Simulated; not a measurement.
# Al2O3 (R-3c): the host for defect calculations, part 2 of 3

Aim: the runs on the perfect crystal Al2O3 (R-3c) that a defect calculation needs first.

Plane-wave PAW DFT, PBEsol; relaxation of the host's cell and atoms (the session's first sound run).

So far. Step 3 (Dielectric tensors of the host): The principal values of the electronic dielectric tensor are 3.26, 3.30 and 3.30. The principal values of the static dielectric tensor are 9.72, 9.72 and 11.81. The relaxed cell has a = 4.774, c = 13.015 Å (conventional setting).

### Step 4. Primitive cell on a dense mesh

A dense mesh gives the host's converged energy, against which the supercell's sampling is tested.

This step: plane-wave PAW DFT, PBEsol; single point of the host's primitive cell on a dense mesh.

File dense/input.yaml:

```yaml
crystal:
  lattice:
    - [2.3869337137, 1.3780968221, 4.3382690299]
    - [-2.3869337137, 1.3780968221, 4.3382690299]
    - [0.0, -2.7561936443, 4.3382690299]
  atoms:
    - { symbol: Al, position: [0.6479208861, 0.6479208861, 0.6479208861] }
    - { symbol: Al, position: [0.8520791139, 0.8520791139, 0.8520791139] }
    - { symbol: Al, position: [0.1479208861, 0.1479208861, 0.1479208861] }
    - { symbol: Al, position: [0.3520791139, 0.3520791139, 0.3520791139] }
    - { symbol: O, position: [0.4441402346, 0.0558597654, 0.75] }
    - { symbol: O, position: [0.9441402346, 0.25, 0.5558597654] }
    - { symbol: O, position: [0.0558597654, 0.75, 0.4441402346] }
    - { symbol: O, position: [0.75, 0.4441402346, 0.0558597654] }
    - { symbol: O, position: [0.25, 0.5558597654, 0.9441402346] }
    - { symbol: O, position: [0.5558597654, 0.9441402346, 0.25] }
basis:
  ecutwfc: 420
  xc_grid: 2
hamiltonian:
  xc: pbesol
kpoints:
  mp_grid: { grid: [7, 7, 7] }
scf:
  occupations: { method: fermi_dirac, width: 0.01 }
  max_iter: 80
```

On the command line:

```sh
$ dft run input.yaml --threads 8 --pin off --max-ram 22609MiB --backend cpu --events-out ev --progress --plain --runs-dir out
```

Numbers of over 12 decimals in the logs are rounded to 6 here.

The program printed:

```text
[...]
Crystal: 10 atoms, lattice volume = 85.622 Å³
Basis set: ecut = 420 eV, 1653 PW (Γ), exchange–correlation on 72×72×72 points (8 copies of the dense FFT grid, shifted against one another)
Bands: 34, of which v1, the nominal top of the filled ones, is band 24 counted from 1 (23 counted from 0)
Symmetry: 12 space group operations
[...]
k-points: 44 of 343
[...]
SCF iter   1: F=—  HF=-5478.899335 eV  |F-HF|=—  |Δ(HF+E_count)|=         —  Δρ=1.61e-2  dr2=1.69e-1  ethr=1.77e-3  ⟨swp⟩=7.5  Hψ=7992  notcnv=0  defer=1
[...]
SCF iter   6: F=-5478.848243 eV  HF=-5478.848243 eV  |F-HF|=3.71e-9  |Δ(HF+E_count)|=   5.96e-8  Δρ=3.21e-6  dr2=1.17e-8  ethr=2.08e-10  ⟨swp⟩=2.0  Hψ=2684  notcnv=0
SCF 1 converged in 6 iterations: F = -5478.848243 eV  dr2 = 1.17e-8
[...]
SCF converged after 6 iterations
Free energy (F): -5478.848243 eV
[...]
Internal energy: -5478.848243 eV  (E = F + TS)
E sigma→0 (E₀):  -5478.848243 eV
Fermi energy:    10.557597 eV
[...]
```

It took 1.1 s on 8 threads of Arm Neoverse V2, shared host; peak memory 0.47 GiB.

### Step 5. Self-consistent run

This step: plane-wave PAW DFT, PBEsol; single point of the defect-free supercell, a test of its k-points.

System of this step: Al2O3 (R-3c). The cell holds 80 atoms: 32 Al and 48 O. Cell: a = 10.280 Å, b = 10.280 Å, c = 10.280 Å, α = 55.3°, β = 55.3°, γ = 55.3°.

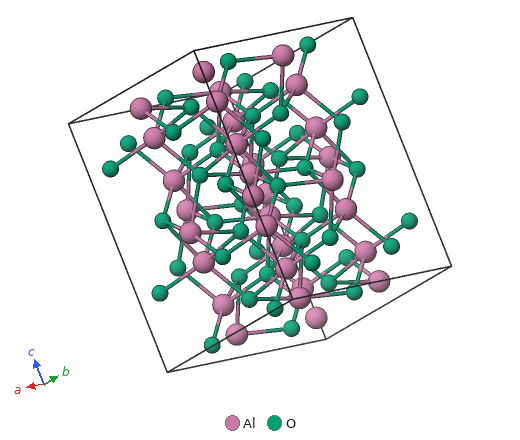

The cell of this step (aluminium pink, oxygen teal). Bonds to atoms that aren't drawn are left out.

File pristine.sampling/input.yaml:

```yaml
crystal:
  lattice:
    - [4.7738674274, 2.7561936443, 8.6765380597]
    - [-4.7738674274, 2.7561936443, 8.6765380597]
    - [0.0, -5.5123872885, 8.6765380597]
  atoms:
    - { symbol: Al, position: [0.323960443, 0.323960443, 0.323960443] }
    - { symbol: Al, position: [0.426039557, 0.426039557, 0.426039557] }
    - { symbol: Al, position: [0.073960443, 0.073960443, 0.073960443] }
    - { symbol: Al, position: [0.176039557, 0.176039557, 0.176039557] }
    - { symbol: O, position: [0.2220701173, 0.0279298827, 0.375] }
    - { symbol: O, position: [0.4720701173, 0.125, 0.2779298827] }
    - { symbol: O, position: [0.0279298827, 0.375, 0.2220701173] }
    - { symbol: O, position: [0.375, 0.2220701173, 0.0279298827] }
    - { symbol: O, position: [0.125, 0.2779298827, 0.4720701173] }
    - { symbol: O, position: [0.2779298827, 0.4720701173, 0.125] }
    - { symbol: Al, position: [0.323960443, 0.323960443, 0.823960443] }
    - { symbol: Al, position: [0.426039557, 0.426039557, 0.926039557] }
    - { symbol: Al, position: [0.073960443, 0.073960443, 0.573960443] }
    - { symbol: Al, position: [0.176039557, 0.176039557, 0.676039557] }
    - { symbol: O, position: [0.2220701173, 0.0279298827, 0.875] }
    - { symbol: O, position: [0.4720701173, 0.125, 0.7779298827] }
    - { symbol: O, position: [0.0279298827, 0.375, 0.7220701173] }
    - { symbol: O, position: [0.375, 0.2220701173, 0.5279298827] }
    - { symbol: O, position: [0.125, 0.2779298827, 0.9720701173] }
    - { symbol: O, position: [0.2779298827, 0.4720701173, 0.625] }
    - { symbol: Al, position: [0.323960443, 0.823960443, 0.323960443] }
    - { symbol: Al, position: [0.426039557, 0.926039557, 0.426039557] }
    - { symbol: Al, position: [0.073960443, 0.573960443, 0.073960443] }
    - { symbol: Al, position: [0.176039557, 0.676039557, 0.176039557] }
    - { symbol: O, position: [0.2220701173, 0.5279298827, 0.375] }
    - { symbol: O, position: [0.4720701173, 0.625, 0.2779298827] }
    - { symbol: O, position: [0.0279298827, 0.875, 0.2220701173] }
    - { symbol: O, position: [0.375, 0.7220701173, 0.0279298827] }
    - { symbol: O, position: [0.125, 0.7779298827, 0.4720701173] }
    - { symbol: O, position: [0.2779298827, 0.9720701173, 0.125] }
    - { symbol: Al, position: [0.323960443, 0.823960443, 0.823960443] }
    - { symbol: Al, position: [0.426039557, 0.926039557, 0.926039557] }
    - { symbol: Al, position: [0.073960443, 0.573960443, 0.573960443] }
    - { symbol: Al, position: [0.176039557, 0.676039557, 0.676039557] }
    - { symbol: O, position: [0.2220701173, 0.5279298827, 0.875] }
    - { symbol: O, position: [0.4720701173, 0.625, 0.7779298827] }
    - { symbol: O, position: [0.0279298827, 0.875, 0.7220701173] }
    - { symbol: O, position: [0.375, 0.7220701173, 0.5279298827] }
    - { symbol: O, position: [0.125, 0.7779298827, 0.9720701173] }
    - { symbol: O, position: [0.2779298827, 0.9720701173, 0.625] }
    - { symbol: Al, position: [0.823960443, 0.323960443, 0.323960443] }
    - { symbol: Al, position: [0.926039557, 0.426039557, 0.426039557] }
    - { symbol: Al, position: [0.573960443, 0.073960443, 0.073960443] }
    - { symbol: Al, position: [0.676039557, 0.176039557, 0.176039557] }
    - { symbol: O, position: [0.7220701173, 0.0279298827, 0.375] }
    - { symbol: O, position: [0.9720701173, 0.125, 0.2779298827] }
    - { symbol: O, position: [0.5279298827, 0.375, 0.2220701173] }
    - { symbol: O, position: [0.875, 0.2220701173, 0.0279298827] }
    - { symbol: O, position: [0.625, 0.2779298827, 0.4720701173] }
    - { symbol: O, position: [0.7779298827, 0.4720701173, 0.125] }
    - { symbol: Al, position: [0.823960443, 0.323960443, 0.823960443] }
    - { symbol: Al, position: [0.926039557, 0.426039557, 0.926039557] }
    - { symbol: Al, position: [0.573960443, 0.073960443, 0.573960443] }
    - { symbol: Al, position: [0.676039557, 0.176039557, 0.676039557] }
    - { symbol: O, position: [0.7220701173, 0.0279298827, 0.875] }
    - { symbol: O, position: [0.9720701173, 0.125, 0.7779298827] }
    - { symbol: O, position: [0.5279298827, 0.375, 0.7220701173] }
    - { symbol: O, position: [0.875, 0.2220701173, 0.5279298827] }
    - { symbol: O, position: [0.625, 0.2779298827, 0.9720701173] }
    - { symbol: O, position: [0.7779298827, 0.4720701173, 0.625] }
    - { symbol: Al, position: [0.823960443, 0.823960443, 0.323960443] }
    - { symbol: Al, position: [0.926039557, 0.926039557, 0.426039557] }
    - { symbol: Al, position: [0.573960443, 0.573960443, 0.073960443] }
    - { symbol: Al, position: [0.676039557, 0.676039557, 0.176039557] }
    - { symbol: O, position: [0.7220701173, 0.5279298827, 0.375] }
    - { symbol: O, position: [0.9720701173, 0.625, 0.2779298827] }
    - { symbol: O, position: [0.5279298827, 0.875, 0.2220701173] }
    - { symbol: O, position: [0.875, 0.7220701173, 0.0279298827] }
    - { symbol: O, position: [0.625, 0.7779298827, 0.4720701173] }
    - { symbol: O, position: [0.7779298827, 0.9720701173, 0.125] }
    - { symbol: Al, position: [0.823960443, 0.823960443, 0.823960443] }
    - { symbol: Al, position: [0.926039557, 0.926039557, 0.926039557] }
    - { symbol: Al, position: [0.573960443, 0.573960443, 0.573960443] }
    - { symbol: Al, position: [0.676039557, 0.676039557, 0.676039557] }
    - { symbol: O, position: [0.7220701173, 0.5279298827, 0.875] }
    - { symbol: O, position: [0.9720701173, 0.625, 0.7779298827] }
    - { symbol: O, position: [0.5279298827, 0.875, 0.7220701173] }
    - { symbol: O, position: [0.875, 0.7220701173, 0.5279298827] }
    - { symbol: O, position: [0.625, 0.7779298827, 0.9720701173] }
    - { symbol: O, position: [0.7779298827, 0.9720701173, 0.625] }
basis:
  ecutwfc: 420
  xc_grid: 2
hamiltonian:
  xc: pbesol
kpoints:
  mp_grid: { grid: [1, 1, 1], shift: [0.25, 0.25, 0.25] }
scf:
  occupations: { method: fermi_dirac, width: 0.01 }
  max_iter: 80
```

The program printed:

```text
[...]
Crystal: 80 atoms, lattice volume = 684.980 Å³
Basis set: ecut = 420 eV, 13367 PW (Γ), exchange–correlation on 144×144×144 points (8 copies of the dense FFT grid, shifted against one another)
Bands: 272, of which v1, the nominal top of the filled ones, is band 192 counted from 1 (191 counted from 0)
Symmetry: 96 space group operations
[...]
k-points: 1
[...]
SCF iter   1: F=—  HF=-43830.857762 eV  |F-HF|=—  |Δ(HF+E_count)|=         —  Δρ=1.57e-2  dr2=1.27e0  ethr=1.77e-3  ⟨swp⟩=7.0  Hψ=1299  notcnv=0  defer=13
[...]
SCF iter   6: F=-43830.467178 eV  HF=-43830.467178 eV  |F-HF|=1.68e-8  |Δ(HF+E_count)|=   5.20e-7  Δρ=5.30e-6  dr2=1.77e-7  ethr=1.78e-10  ⟨swp⟩=2.0  Hψ=418  notcnv=0
SCF 1 converged in 6 iterations: F = -43830.467178 eV  dr2 = 1.77e-7
[...]
SCF converged after 6 iterations
Free energy (F): -43830.467178 eV
[...]
Internal energy: -43830.467178 eV  (E = F + TS)
E sigma→0 (E₀):  -43830.467178 eV
Fermi energy:    10.686522 eV
[...]
```

Elapsed: 4.2 s, on 8 threads; peak memory 1.4 GiB; 21 s of CPU time.

Numbers from this step:

```yaml
energy_over_dense_mesh: 0.003985 eV/atom
```

### Step 6. Defect free supercell relaxed from its symmetric sites

This cell, the one that will hold the defects, is built from the relaxed host. Its coarser k-points can move the atoms a little, so it is relaxed from the symmetric sites, as the reference for the test of stability.

This step: plane-wave PAW DFT, PBEsol; relaxation of the defect-free supercell from its symmetric sites.

pristine.symmetric/input.yaml, as its differences from pristine.sampling/input.yaml of step 5:

```diff
@@ -96 +96,12 @@
   max_iter: 80
+output:
+  forces: true
+relax:
+  f_tol: 0.01
+  max_steps: 60
+  escape_saddle: false
+checkpoint:
+  write: "../pristine.symmetric.run"
+  compress: false
+  write_wavefunctions: false
+  write_every: 100000
```

The program printed:

```text
[...]
Crystal: 80 atoms, lattice volume = 684.980 Å³
Basis set: ecut = 420 eV, 13367 PW (Γ), exchange–correlation on 144×144×144 points (8 copies of the dense FFT grid, shifted against one another)
Bands: 272, of which v1, the nominal top of the filled ones, is band 192 counted from 1 (191 counted from 0)
Symmetry: 96 space group operations
[...]
k-points: 1
[...]
SCF iter   1: F=—  HF=-43830.857762 eV  |F-HF|=—  |Δ(HF+E_count)|=         —  Δρ=1.57e-2  dr2=1.27e0  ethr=1.77e-3  ⟨swp⟩=7.0  Hψ=1299  notcnv=0  defer=13
[...]
SCF iter   6: F=-43830.467178 eV  HF=-43830.467178 eV  |F-HF|=1.86e-8  |Δ(HF+E_count)|=   5.18e-7  Δρ=5.24e-6  dr2=1.64e-7  ethr=4.99e-10  ⟨swp⟩=2.0  Hψ=692  notcnv=0
SCF 1 converged in 6 iterations: F = -43830.467178 eV  dr2 = 1.64e-7
[...]
relax step   1: F+E_penalty+E_count = -43830.46717765 eV  Δ(F+E_penalty+E_count) = +0.000e0 eV  max|allowed force component| = 9.058e-3 eV/Å  Δτ_max = 0.0000 Å  (6 SCF iters, dr2 threshold 2.50e-6 eV, accepted)
[...]
SCF iter   2: F=-43830.467178 eV  HF=-43830.467178 eV  |F-HF|=1.26e-8  |Δ(HF+E_count)|=   7.74e-5  Δρ=2.86e-6  dr2=6.83e-8  ethr=2.60e-11  ⟨swp⟩=2.0  Hψ=801  notcnv=0
SCF 2 converged in 2 iterations: F = -43830.467178 eV  dr2 = 6.83e-8
relax step   2: F+E_penalty+E_count = -43830.46717766 eV  Δ(F+E_penalty+E_count) = -1.135e-8 eV  max|allowed force component| = 9.061e-3 eV/Å  Δτ_max = 0.0000 Å  (2 SCF iters, accepted)
SCF converged after 2 iterations
Free energy (F): -43830.467178 eV
[...]
Internal energy: -43830.467178 eV  (E = F + TS)
E sigma→0 (E₀):  -43830.467178 eV
Fermi energy:    10.686504 eV
[...]
--- Forces (eV/Å), atoms counted from 1 ---
  atom   1  Al     0.00000000    -0.00000000    -0.00379128
  atom   2  Al     0.00000000     0.00000000     0.00379128
  atom   3  Al    -0.00000000    -0.00000000    -0.00379128
  atom   4  Al    -0.00000000     0.00000000     0.00379128
  atom   5  O     -0.00906056    -0.00000000    -0.00000000
  atom   6  O     -0.00453028    -0.00784668     0.00000000
  atom   7  O      0.00453028     0.00784668    -0.00000000
  atom   8  O      0.00453028    -0.00784668     0.00000000
  atom   9  O     -0.00453028     0.00784668    -0.00000000
  atom  10  O      0.00906056     0.00000000     0.00000000
  atom  11  Al     0.00000000    -0.00000000    -0.00379128
  atom  12  Al     0.00000000     0.00000000     0.00379128
  atom  13  Al    -0.00000000    -0.00000000    -0.00379128
  atom  14  Al    -0.00000000     0.00000000     0.00379128
  atom  15  O     -0.00906056    -0.00000000    -0.00000000
  atom  16  O     -0.00453028    -0.00784668     0.00000000
  atom  17  O      0.00453028     0.00784668    -0.00000000
  atom  18  O      0.00453028    -0.00784668     0.00000000
  atom  19  O     -0.00453028     0.00784668    -0.00000000
  atom  20  O      0.00906056     0.00000000     0.00000000
  atom  21  Al     0.00000000    -0.00000000    -0.00379128
  atom  22  Al     0.00000000     0.00000000     0.00379128
  atom  23  Al    -0.00000000    -0.00000000    -0.00379128
  atom  24  Al    -0.00000000     0.00000000     0.00379128
  atom  25  O     -0.00906056    -0.00000000    -0.00000000
  atom  26  O     -0.00453028    -0.00784668     0.00000000
  atom  27  O      0.00453028     0.00784668    -0.00000000
  atom  28  O      0.00453028    -0.00784668     0.00000000
  atom  29  O     -0.00453028     0.00784668    -0.00000000
  atom  30  O      0.00906056     0.00000000     0.00000000
  atom  31  Al     0.00000000    -0.00000000    -0.00379128
  atom  32  Al     0.00000000     0.00000000     0.00379128
  atom  33  Al    -0.00000000    -0.00000000    -0.00379128
  atom  34  Al    -0.00000000     0.00000000     0.00379128
  atom  35  O     -0.00906056    -0.00000000    -0.00000000
  atom  36  O     -0.00453028    -0.00784668     0.00000000
  atom  37  O      0.00453028     0.00784668    -0.00000000
  atom  38  O      0.00453028    -0.00784668     0.00000000
  atom  39  O     -0.00453028     0.00784668    -0.00000000
  atom  40  O      0.00906056     0.00000000     0.00000000
[...]
atom  69  O     -0.00453028     0.00784668    -0.00000000
  atom  70  O      0.00906056     0.00000000     0.00000000
  atom  71  Al     0.00000000    -0.00000000    -0.00379128
  atom  72  Al     0.00000000     0.00000000     0.00379128
  atom  73  Al    -0.00000000    -0.00000000    -0.00379128
  atom  74  Al    -0.00000000     0.00000000     0.00379128
  atom  75  O     -0.00906056    -0.00000000    -0.00000000
  atom  76  O     -0.00453028    -0.00784668     0.00000000
  atom  77  O      0.00453028     0.00784668    -0.00000000
  atom  78  O      0.00453028    -0.00784668     0.00000000
  atom  79  O     -0.00453028     0.00784668    -0.00000000
  atom  80  O      0.00906056     0.00000000     0.00000000
  max |Σ_I F_I| component: 6.94e-17 eV/Å
--- Relaxed structure (2 steps of the walk, 2 accepted, 0 SCFs on fresh bases) ---
  F+E_penalty+E_count = -43830.46717766 eV   max|allowed force component| = 9.061e-3 eV/Å
  atoms:
    - { symbol: Al, position: [0.323960443, 0.323960443, 0.323960] }
    - { symbol: Al, position: [0.426039557, 0.426039557, 0.426040] }
    - { symbol: Al, position: [0.073960443, 0.073960443, 0.073960] }
    - { symbol: Al, position: [0.176040, 0.176040, 0.176040] }
    - { symbol: O, position: [0.2220701173, 0.027930, 0.375000] }
    - { symbol: O, position: [0.472070, 0.125, 0.277930] }
    - { symbol: O, position: [0.027930, 0.375, 0.222070] }
    - { symbol: O, position: [0.375, 0.222070, 0.027930] }
    - { symbol: O, position: [0.125, 0.277930, 0.472070] }
    - { symbol: O, position: [0.277930, 0.472070, 0.125] }
    - { symbol: Al, position: [0.323960, 0.323960, 0.823960443] }
    - { symbol: Al, position: [0.426040, 0.426040, 0.926040] }
    - { symbol: Al, position: [0.073960, 0.073960, 0.573960443] }
    - { symbol: Al, position: [0.176039557, 0.176039557, 0.676039557] }
    - { symbol: O, position: [0.222070, 0.027930, 0.875] }
    - { symbol: O, position: [0.472070, 0.125, 0.7779298827] }
    - { symbol: O, position: [0.027930, 0.375000, 0.722070] }
    - { symbol: O, position: [0.375000, 0.222070, 0.527930] }
    - { symbol: O, position: [0.125000, 0.277930, 0.972070] }
    - { symbol: O, position: [0.277930, 0.472070, 0.625] }
    - { symbol: Al, position: [0.323960, 0.823960443, 0.323960] }
    - { symbol: Al, position: [0.426039557, 0.926039557, 0.426040] }
    - { symbol: Al, position: [0.073960, 0.573960443, 0.073960] }
    - { symbol: Al, position: [0.176039557, 0.676039557, 0.176040] }
    - { symbol: O, position: [0.222070, 0.5279298827, 0.375000] }
    - { symbol: O, position: [0.472070, 0.625, 0.277930] }
    - { symbol: O, position: [0.027930, 0.875000, 0.222070] }
    - { symbol: O, position: [0.375, 0.7220701173, 0.027930] }
    - { symbol: O, position: [0.125000, 0.777930, 0.472070] }
    - { symbol: O, position: [0.2779298827, 0.972070, 0.125] }
    - { symbol: Al, position: [0.323960, 0.823960443, 0.823960443] }
    - { symbol: Al, position: [0.426040, 0.926040, 0.926040] }
    - { symbol: Al, position: [0.073960, 0.573960443, 0.573960443] }
    - { symbol: Al, position: [0.176040, 0.676040, 0.676040] }
    - { symbol: O, position: [0.222070, 0.5279298827, 0.875] }
    - { symbol: O, position: [0.4720701173, 0.625, 0.7779298827] }
    - { symbol: O, position: [0.027930, 0.875000, 0.722070] }
    - { symbol: O, position: [0.375, 0.7220701173, 0.527930] }
    - { symbol: O, position: [0.125000, 0.777930, 0.972070] }
    - { symbol: O, position: [0.277930, 0.972070, 0.625] }
    - { symbol: Al, position: [0.823960443, 0.323960, 0.323960] }
    - { symbol: Al, position: [0.926039557, 0.426039557, 0.426040] }
    - { symbol: Al, position: [0.573960443, 0.073960, 0.073960] }
    - { symbol: Al, position: [0.676039557, 0.176039557, 0.176040] }
    - { symbol: O, position: [0.7220701173, 0.027930, 0.375000] }
    - { symbol: O, position: [0.972070, 0.125000, 0.2779298827] }
    - { symbol: O, position: [0.5279298827, 0.375, 0.222070] }
    - { symbol: O, position: [0.875000, 0.222070, 0.027930] }
    - { symbol: O, position: [0.625, 0.277930, 0.472070] }
    - { symbol: O, position: [0.777930, 0.472070, 0.125] }
    - { symbol: Al, position: [0.823960443, 0.323960, 0.823960443] }
    - { symbol: Al, position: [0.926040, 0.426040, 0.926040] }
    - { symbol: Al, position: [0.573960443, 0.073960, 0.573960443] }
    - { symbol: Al, position: [0.676040, 0.176040, 0.676040] }
    - { symbol: O, position: [0.7220701173, 0.027930, 0.875000] }
    - { symbol: O, position: [0.9720701173, 0.125000, 0.777930] }
    - { symbol: O, position: [0.5279298827, 0.375, 0.722070] }
    - { symbol: O, position: [0.875000, 0.222070, 0.5279298827] }
    - { symbol: O, position: [0.625, 0.277930, 0.972070] }
    - { symbol: O, position: [0.7779298827, 0.472070, 0.625000] }
    - { symbol: Al, position: [0.823960443, 0.823960443, 0.323960] }
    - { symbol: Al, position: [0.926039557, 0.926039557, 0.426040] }
    - { symbol: Al, position: [0.573960, 0.573960, 0.073960] }
    - { symbol: Al, position: [0.676039557, 0.676039557, 0.176040] }
    - { symbol: O, position: [0.7220701173, 0.5279298827, 0.375000] }
    - { symbol: O, position: [0.9720701173, 0.625, 0.2779298827] }
    - { symbol: O, position: [0.5279298827, 0.875000, 0.222070] }
    - { symbol: O, position: [0.875000, 0.722070, 0.027930] }
    - { symbol: O, position: [0.625000, 0.777930, 0.472070] }
    - { symbol: O, position: [0.777930, 0.972070, 0.125000] }
    - { symbol: Al, position: [0.823960443, 0.823960443, 0.823960] }
    - { symbol: Al, position: [0.926039557, 0.926039557, 0.926040] }
    - { symbol: Al, position: [0.573960443, 0.573960443, 0.573960443] }
    - { symbol: Al, position: [0.676039557, 0.676039557, 0.676040] }
    - { symbol: O, position: [0.722070, 0.527930, 0.875] }
    - { symbol: O, position: [0.9720701173, 0.625, 0.777930] }
    - { symbol: O, position: [0.5279298827, 0.875000, 0.722070] }
    - { symbol: O, position: [0.875000, 0.722070, 0.527930] }
    - { symbol: O, position: [0.625000, 0.777930, 0.972070] }
    - { symbol: O, position: [0.777930, 0.972070, 0.625000] }
```

Wall time 7.9 s (8 threads); peak memory 1.4 GiB.

No atom moved by 0.005 Å in the relaxation.

[end of part 2 of 3]

[Logs are printed without paths, hosts, clocks, repeated set-up lines and the standing remarks that a program may print on its own settings, such as how far it seeks lower states.]

[Hosts, paths, dates, database ids (printed as entryN), source tags and the programs' standing remarks are cut or masked in the printed files.]

[Runs of the host that timed out are not shown.]

[For some hosts the program warned that the k-mesh of the response run may be too coarse for force constants and the static dielectric constant; such warnings are not always shown.]
